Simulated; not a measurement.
# How the lattice of HfOs takes up heat

HfOs, cubic, space group Pm3̄m (No. 221), with a = 3.225 Å. The phonons behind the curve were computed with PBEsol from force constants that density-functional perturbation theory gave on 4 × 4 × 4 wavevectors (a plane-wave cutoff of 420 eV and 16 × 16 × 16 k-points), at the computed lattice constants.

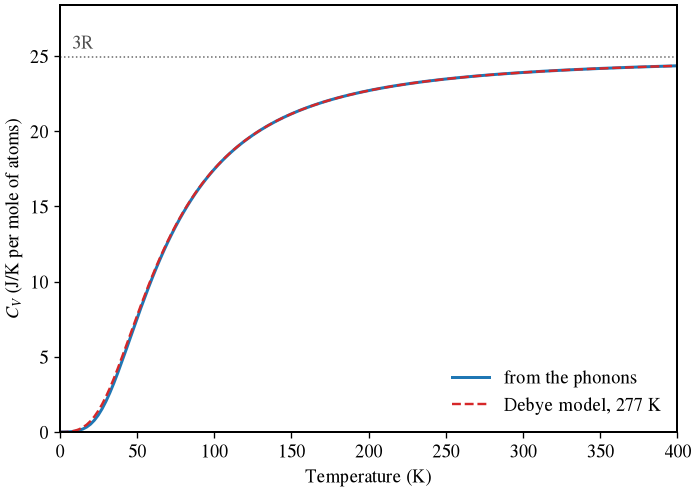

At 300 K the heat capacity is 23.9 J/K per mole of atoms, 96 % of the classical 3R = 24.9. It passes half of the classical value at 69 K. The highest phonon frequency is 219 cm⁻¹, which corresponds to 316 K: far below that temperature the stiffest modes are hardly excited. The dashed line is a Debye model with 277 K, taken from the second moment of the spectrum. It departs most near 32 K, where it is 0.3 J/K higher than the sum over the computed modes. All of this is harmonic, at constant volume.

Run time: 15 min on 4 threads of Arm Neoverse V1, shared host (DFPT phonons, PBEsol, HfOs, 2 atoms, k-mesh 16×16×16, cutoff 420 eV, q-mesh 4×4×4).
